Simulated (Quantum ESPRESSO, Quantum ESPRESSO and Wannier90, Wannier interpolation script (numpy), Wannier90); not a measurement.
## MnSe: anisotropy of the anomalous Hall effect

Aim: see how the Hall vector of MnSe follows the direction of the moments.

Calculated with Quantum ESPRESSO and Wannier90; PBE with U = 4 eV on Mn, plane waves, spinors with spin–orbit coupling; Wannier interpolation.

The database entry behind the starting cell differs from later determinations by our own check (about 0.4 % short), so it need not match the best structure at ambient conditions.

**1. Starting point**

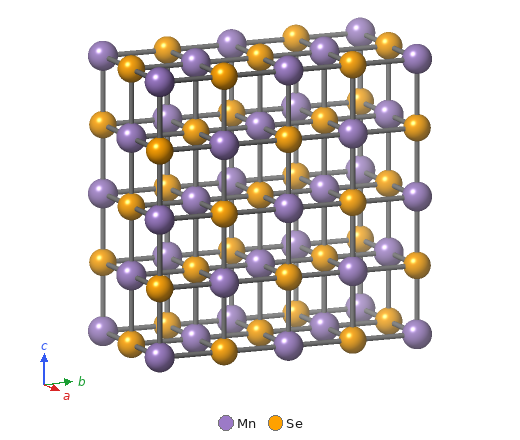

The starting structure, seen slightly off an axis (manganese light purple, selenium orange). 1×2×2 cells are drawn. This picture shows the conventional cell, with its axes. Some periodic images of atoms are drawn too.

As a file:

```cif
data_structure
_symmetry_space_group_name_H-M 'P 1'
_symmetry_Int_Tables_number 1
_cell_length_a 3.8467
_cell_length_b 3.8467
_cell_length_c 3.8467
_cell_angle_alpha 60.000
_cell_angle_beta 60.000
_cell_angle_gamma 60.000
_cell_volume 40.25
loop_
_atom_site_label
_atom_site_type_symbol
_atom_site_fract_x
_atom_site_fract_y
_atom_site_fract_z
_atom_site_occupancy
Mn1 Mn 0.00000 0.00000 0.00000 1
Se2 Se 0.50000 0.50000 0.50000 1
```

The cell is taken from the Crystallography Open Database. 

**2. Self-consistent run, Quantum ESPRESSO**

Without spin–orbit coupling the anomalous Hall conductivity of a collinear magnet vanishes, so the run uses two-component states. It also sets the energy scale for the windows of the Wannier step. With the coupling on, the direction of the moments lowers the symmetry and decides which components may be finite.

Starting order: parallel moments, majority spin along (0.00, 0.00, 1.00).

scf.in

```
&control
  calculation = 'scf', prefix = 'w', outdir = './tmp', pseudo_dir = './pseudo'
/
&system
  ibrav = 0, nat = 2, ntyp = 2
  ecutwfc = 82
  occupations = 'smearing', smearing = 'fd', degauss = 0.003675
  nbnd = 41
  noncolin = .true., lspinorb = .true.
  starting_magnetization(1) = 0.450, angle1(1) = 0.0000, angle2(1) = 0.0000
/
&electrons
  conv_thr = 1e-09, mixing_beta = 0.4, mixing_mode = 'plain', electron_maxstep = 100
/
CELL_PARAMETERS angstrom
 0.00000000 2.72000000 2.72000000
 2.72000000 0.00000000 2.72000000
 2.72000000 2.72000000 0.00000000
ATOMIC_SPECIES
 Mn 1.0 Mn.upf
 Se 1.0 Se.upf
ATOMIC_POSITIONS crystal
 Mn 0.00000000 0.00000000 0.00000000
 Se 0.50000000 0.50000000 0.50000000
K_POINTS automatic
 7 7 7 0 0 0
HUBBARD ortho-atomic
 U Mn-3d 4.0
```

On the command line:

```
$ OMP_NUM_THREADS=1 mpirun -n 4 pw.x -nk 4 -in scf.in > scf.out
```

Output:

```text
[excerpt: banner, timings and solver notes left out]
Program PWSCF v.7.5 starts
     bravais-lattice index     =            0
     lattice parameter (alat)  =       7.2691  a.u.
     unit-cell volume          =     271.6022 (a.u.)^3
     number of atoms/cell      =            2
     number of atomic types    =            2
     number of electrons       =        31.00
     number of Kohn-Sham states=           41
[...]
Note: The following floating-point exceptions are signalling: IEEE_UNDERFLOW_FLAG
Note: The following floating-point exceptions are signalling: IEEE_UNDERFLOW_FLAG
Note: The following floating-point exceptions are signalling: IEEE_UNDERFLOW_FLAG
Note: The following floating-point exceptions are signalling: IEEE_UNDERFLOW_FLAG
Note: The following floating-point exceptions are signalling: IEEE_UNDERFLOW_FLAG
Note: The following floating-point exceptions are signalling: IEEE_UNDERFLOW_FLAG
[key lines of the parts left out:]
total magnetization       =    -0.00     0.00     5.00 Bohr mag/cell
!    total energy              =    -460.24249046 Ry
the Fermi energy is    11.6873 ev
convergence has been achieved in  12 iterations
```

Elapsed: 80 s, on 4 MPI ranks of Arm Neoverse V1, shared host.

This step gave:

- Fermi energy: 11.69 eV
- magnetization: 0, 0, 5 μB
- absolute magnetization: 5 μB

The run ends ferromagnetic, in the typed pattern.

**3. States on the Wannier mesh**

This interface needs every point of a uniform mesh, without symmetry, and many empty states for the outer window.

nscf.in

```
&control
  calculation = 'nscf', prefix = 'w', outdir = './tmp', pseudo_dir = './pseudo', verbosity = 'low'
/
&system
  ibrav = 0, nat = 2, ntyp = 2
  ecutwfc = 82
  occupations = 'smearing', smearing = 'fd', degauss = 0.003675
  nbnd = 50
  noncolin = .true., lspinorb = .true.
  starting_magnetization(1) = 0.450, angle1(1) = 0.0000, angle2(1) = 0.0000
  nosym = .true., noinv = .true.
/
&electrons
  conv_thr = 1e-09, mixing_beta = 0.4, mixing_mode = 'plain', electron_maxstep = 100, diago_full_acc = .true.
/
CELL_PARAMETERS angstrom
 0.00000000 2.72000000 2.72000000
 2.72000000 0.00000000 2.72000000
 2.72000000 2.72000000 0.00000000
ATOMIC_SPECIES
 Mn 1.0 Mn.upf
 Se 1.0 Se.upf
ATOMIC_POSITIONS crystal
 Mn 0.00000000 0.00000000 0.00000000
 Se 0.50000000 0.50000000 0.50000000
K_POINTS crystal
125
 0.0000000000 0.0000000000 0.0000000000 0.00800000
 0.0000000000 0.0000000000 0.2000000000 0.00800000
 0.0000000000 0.0000000000 0.4000000000 0.00800000
 ... (the rest of the uniform mesh)
HUBBARD ortho-atomic
 U Mn-3d 4.0
```

On the command line:

```
$ OMP_NUM_THREADS=1 mpirun -n 4 pw.x -nk 4 -in nscf.in > nscf.out
```

Output:

```text
[excerpt: banner, timings and solver notes left out]
[banner, memory and clock lines left out]
     bravais-lattice index     =            0
     lattice parameter (alat)  =       7.2691  a.u.
     unit-cell volume          =     271.6022 (a.u.)^3
     number of atoms/cell      =            2
     number of atomic types    =            2
     number of electrons       =        31.00
     number of Kohn-Sham states=           50
     kinetic-energy cutoff     =      82.0000  Ry
     charge density cutoff     =     328.0000  Ry
[...]
Hubbard U routines
Note: The following floating-point exceptions are signalling: IEEE_UNDERFLOW_FLAG
Note: The following floating-point exceptions are signalling: IEEE_UNDERFLOW_FLAG
Note: The following floating-point exceptions are signalling: IEEE_UNDERFLOW_FLAG
Note: The following floating-point exceptions are signalling: IEEE_UNDERFLOW_FLAG
Note: The following floating-point exceptions are signalling: IEEE_UNDERFLOW_FLAG
Note: The following floating-point exceptions are signalling: IEEE_UNDERFLOW_FLAG
Note: The following floating-point exceptions are signalling: IEEE_UNDERFLOW_FLAG
[key lines of the parts left out:]
the Fermi energy is    11.7767 ev
```

Run time: 2.8 min. Hardware: 4 MPI ranks.

**4. Overlaps, projections and spin matrices**

Overlaps between neighbouring points give spreads and the position operator; the spin matrices serve the spin current.

pw2wan.in

```
&inputpp
  outdir = './tmp', prefix = 'w', seedname = 'w'
  write_mmn = .true., write_amn = .true., write_spn = .true., spn_formatted = .true.
/
```

On the command line:

```
$ OMP_NUM_THREADS=1 mpirun -n 4 pw2wannier90.x -in pw2wan.in > pw2wannier90.out
```

Output:

```text
[excerpt: banner, timings and solver notes left out]
[banner, memory and clock lines left out]
     Reading nscf_save data
     ./tmp/w.save/
     IMPORTANT: XC functional enforced from input :
     Exchange-correlation= PBE
                           (   1   4   3   4   0   0   0)
     Any further DFT definition will be discarded
     Please, verify this is what you really want
     Reading collected, re-writing distributed wavefunctions
      Spin CASE ( non-collinear )
  Wannier mode is: standalone
  -----------------
  *** Reading nnkp
  -----------------
[...]
0.000000    0.000000    0.000000  2  1  1    1.000000
[... cut ...]
  *** Compute  A projections
  Number of local k points =      125
  AMN calculated
  ---------------
  *** Compute  M
  ---------------
  Number of local k points =      125
  MMN calculated
  ------------------
  *** Compute  Spin
  ------------------
  Number of local k points =      125
  SPIN calculated
  *** Orbital terms are not computed
  *** SHC terms are not computed
  ----------------
  *** Write bands
  ----------------
  *** Plot info is not printed
  *** Parity info is not printed
  ------------
  *** Stop pp
  ------------
     Internal routines:
     Internal routines:
```

Elapsed: 36 s, on 4 MPI ranks; 2.4 min of CPU time.

**5. Wannier90**

The subspace is chosen for smoothness across the zone with the frozen states kept; with no localisation steps the functions are the projections of the trial orbitals on that subspace.

w.win

```
num_wann = 20
num_bands = 32
exclude_bands = 1-18
dis_win_max = 22.35
dis_froz_max = 14.9
dis_num_iter = 40
dis_conv_tol = 1e-7
dis_mix_ratio = 0.8
num_iter = 0
conv_tol = 1e-6
conv_window = 4
num_print_cycles = 50
guiding_centres = true
spinors = true
spn_formatted = true
write_u_matrices = true
begin projections
f=0.000000,0.000000,0.000000:s;d
f=0.500000,0.500000,0.500000:s;p
end projections
begin unit_cell_cart
ang
 0.00000000 2.72000000 2.72000000
 2.72000000 0.00000000 2.72000000
 2.72000000 2.72000000 0.00000000
end unit_cell_cart
begin atoms_frac
Mn 0.00000000 0.00000000 0.00000000
Se 0.50000000 0.50000000 0.50000000
end atoms_frac
mp_grid = 5 5 5
begin kpoints
 0.0000000000 0.0000000000 0.0000000000
 0.0000000000 0.0000000000 0.2000000000
 0.0000000000 0.0000000000 0.4000000000
 ... (the rest of the uniform mesh)
end kpoints
```

On the command line:

```
$ OMP_NUM_THREADS=1 mpirun -n 4 wannier90.x w > wannier90.out
```

Output:

```text
[excerpt: banners, tables of k-points and intermediate centres left out]
                                    SYSTEM
                                    ------
                              Lattice Vectors (Ang)
                    a_1     0.000000   2.720000   2.720000
                    a_2     2.720000   0.000000   2.720000
                    a_3     2.720000   2.720000   0.000000
                   Unit Cell Volume:      40.24730  (Ang^3)
                        Reciprocal-Space Vectors (Ang^-1)
                    b_1    -1.154997   1.154997   1.154997
[...]
 All done: wannier90 exiting
```

Read from the output:

| Item | Value |
| --- | --- |
| gauge-invariant spread | 27.37 Å² |
| diagonal spread | 20.37 Å² |
| off-diagonal spread | 11.51 Å² |
| total spread | 59.26 Å² |

Interpolated by postw90 (geninterp) along a path through the zone, the model misses the run's bands near the Fermi energy by 86 meV r.m.s. (338 meV at most).

**6. Interpolation on dense meshes**

The Berry curvature peaks sharply where spin–orbit coupling splits states near the Fermi energy, so the sum is repeated on finer meshes, and a temperature smooths the occupation step.

A script takes Wannier90's subspace and gauge as they are, with no iterations of its own, and reads the exact spin matrices. Pairs of states closer than 0.02 eV are damped in the spin and orbital sums (the key broadening serves the optics alone). Meshes are rounded to multiples of the Wannier mesh, and the results are averaged over the point group, which imposes its zeros and equalities. Vectors are given as (σ_yz, σ_zx, σ_xy). The axis is that of the majority spin, which the programs print as a positive magnetization (up less down electrons); the magnetic moment of electrons points against their spin, so papers that count along it give the other sign.

berry.in

```
seed = w
model = wannier90
reduce_mesh = true
fermi_energy = 11.65334
temperature = 100
threads = 4
moments = 0.000 0.000 4.572  0.000 0.000 0.083
meshes = 30 30 30  65 65 65  100 100 100
outer_window = -2.99 22.35
frozen_window = -2.99 14.9
broadening = 0.2
plane = -0.5 -0.0 -0.5  1 0 0  0 0 1
plane_points = 61
filled_bands = 13
```

On the command line:

```
$ python berry.py berry.in
```

Output:

```text
Wannier interpolation of Berry-phase quantities

 bands 32, functions 20, k-points 125 (5 5 5), neighbours 8
 states in the outer window: 26 to 31; frozen: 17 to 20
 subspace: Omega_I = 27.3721 A^2 [...]; least singular value of the projections 1.00e-01; [...]; share on the trial orbitals 0.9525
 total spread 58.0957 A^2
   n      centre (A)                     spread (A^2)
   1   -0.7072   -0.7072   -0.7072    25.0062
   2   -0.0544   -0.0544   -0.0544     5.8077
   3    0.0000    0.0000    0.0000     0.5943
   4    0.0000    0.0000    0.0000     1.0024
   5    0.0000    0.0000    0.0000     0.5894
   6    0.0000    0.0000    0.0000     1.1412
[...]
sums are averaged over 16 operations of the point group (8 with time reversal)
 model ready after 1 s

 anomalous Hall conductivity at the Fermi level (S/cm)
   mesh            T = 0: yz          zx          xy    |  T: yz          zx          xy       seconds   points summed
   30   30   30          0.0         0.0        -0.2  |         0.0         0.0        -0.2       5.0     27000
   65   65   65          0.0         0.0        12.0  |         0.0         0.0        12.0       4.6     24500
  100  100  100          0.0         0.0        11.1  |         0.0         0.0        11.0      14.7     80125
 mesh 30 30 30: spin Hall z:xy x:yz y:zx       2.8       0.4       0.3; orbital    -159.5    -159.2    -159.3; Nernst   0.000   0.000  -0.002
 mesh 65 65 65: spin Hall z:xy x:yz y:zx      -2.2       0.4       0.3; orbital    -159.4    -159.0    -159.3; Nernst   0.000   0.000  -0.002
 mesh 100 100 100: spin Hall z:xy x:yz y:zx      -1.8       0.4       0.3; orbital    -159.4    -159.1    -159.3; Nernst   0.000   0.000  -0.002
 largest part removed by the averaging on the shifted mesh 30 30 30 (noise of model and mesh): ahc 0, shc 0, ohc 0

 at the Fermi level, T = 100 K: states below 13.004, density of states 0.022 /eV a cell
 anomalous Nernst conductivity yz zx xy (A/(m K)):     0.000     0.000    -0.002
 plasma energies xx yy zz (eV):    0.880    0.880    0.887
 spin moment of the model (muB):    0.000    0.000    5.003
 orbital moment about the atoms (muB):   0.0000   0.0000   0.0108
 spin Hall conductivity ((hbar/e) S/cm); rows current, columns field
   x         0.0        0.0        0.0
             0.0        0.0        0.4
             0.0       -0.3        0.0
   y         0.0        0.0       -0.4
             0.0        0.0        0.0
             0.3        0.0        0.0
   z         0.0       -1.8        0.0
             1.8        0.0        0.0
             0.0        0.0        0.0
 orbital (atom-centred) Hall conductivity ((hbar/e) S/cm); rows current, columns field
   x         0.0        0.0        0.0
             0.0        0.0     -159.1
             0.0      159.3        0.0
   y         0.0        0.0      159.1
             0.0        0.0        0.0
          -159.3        0.0        0.0
   z         0.0     -159.4        0.0
           159.4        0.0        0.0
             0.0        0.0        0.0
[...]
curvature map on 61 x 61 points: largest |Omega| x y z (A^2)        2.8        2.8        3.8

 hybrid Wannier centres of the lowest 13 bands of the model
   normal  place   least direct gap (eV)   Chern number
   b1      0.0          2.040                  0
   b1      0.5          2.281                  0
   b2      0.0          2.040                  0
   b2      0.5          2.281                  0
   b3      0.0          2.040                  0
   b3      0.5          2.281                  0

 done after 33 s
```

Wall time 34 s (4 threads); peak memory 0.24 GiB.

The model misses the run's bands near the Fermi energy by more than 50 meV r.m.s. or 400 meV, so its sums are not taken as properties.

This step gave:

```yaml
least_singular_value_of_the_projections: 0.1002
miss_along_the_path_near_the_fermi_energy_r_m_s: 0.086 eV
miss_along_the_path_near_the_fermi_energy_largest: 0.3382 eV
```

**7. Self-consistent run, Quantum ESPRESSO**

The moments are set along another axis, and the chain is run anew.

Starting order: parallel moments, majority spin along (0.58, 0.58, 0.58).

scf.in: that of step 2 with these lines changed.

```diff
@@ -9,3 +9,3 @@
   noncolin = .true., lspinorb = .true.
-  starting_magnetization(1) = 0.450, angle1(1) = 0.0000, angle2(1) = 0.0000
+  starting_magnetization(1) = 0.450, angle1(1) = 54.7356, angle2(1) = 45.0000
 /
```

On the command line:

```
$ OMP_NUM_THREADS=1 mpirun -n 4 pw.x -nk 4 -in scf.in > scf.out
```

Output:

```text
[excerpt: banner, timings and solver notes left out]
[banner, memory and clock lines left out]
     bravais-lattice index     =            0
     lattice parameter (alat)  =       7.2691  a.u.
     unit-cell volume          =     271.6022 (a.u.)^3
     number of atoms/cell      =            2
     number of atomic types    =            2
     number of electrons       =        31.00
[...]
Note: The following floating-point exceptions are signalling: IEEE_UNDERFLOW_FLAG
Note: The following floating-point exceptions are signalling: IEEE_UNDERFLOW_FLAG
Note: The following floating-point exceptions are signalling: IEEE_UNDERFLOW_FLAG
Note: The following floating-point exceptions are signalling: IEEE_UNDERFLOW_FLAG
Note: The following floating-point exceptions are signalling: IEEE_UNDERFLOW_FLAG
Note: The following floating-point exceptions are signalling: IEEE_UNDERFLOW_FLAG
[key lines of the parts left out:]
total magnetization       =     2.89     2.89     2.89 Bohr mag/cell
!    total energy              =    -460.24249048 Ry
the Fermi energy is    11.6881 ev
convergence has been achieved in  12 iterations
```

Wall time 88 s (4 MPI ranks); 5.9 min of CPU time.

This step gave:

| Property | Result |
| --- | --- |
| Fermi energy | 11.69 eV |
| magnetization | 2.89, 2.89, 2.89 μB |
| absolute magnetization | 5 μB |

The run ends ferromagnetic, in the typed pattern.

(Continued in part 2 of 2.)

[Logs and program files are shortened in this print: banners, set-up blocks, solver, clock and traceback lines can be left out without a mark of their own.]

[Logs are printed without paths, hosts, clocks, repeated set-up lines and the standing remarks that a program may print on its own settings, such as how far it seeks lower states.]

[Hosts, paths, dates, database ids (printed as entryN), source tags and the programs' standing remarks are cut or masked in the printed files.]

[Where a cell is said to come from a database of computed structures, the database is the Materials Project.]

[Lattice constants of own cells that a recipe calls measured were typed without a cited source.]
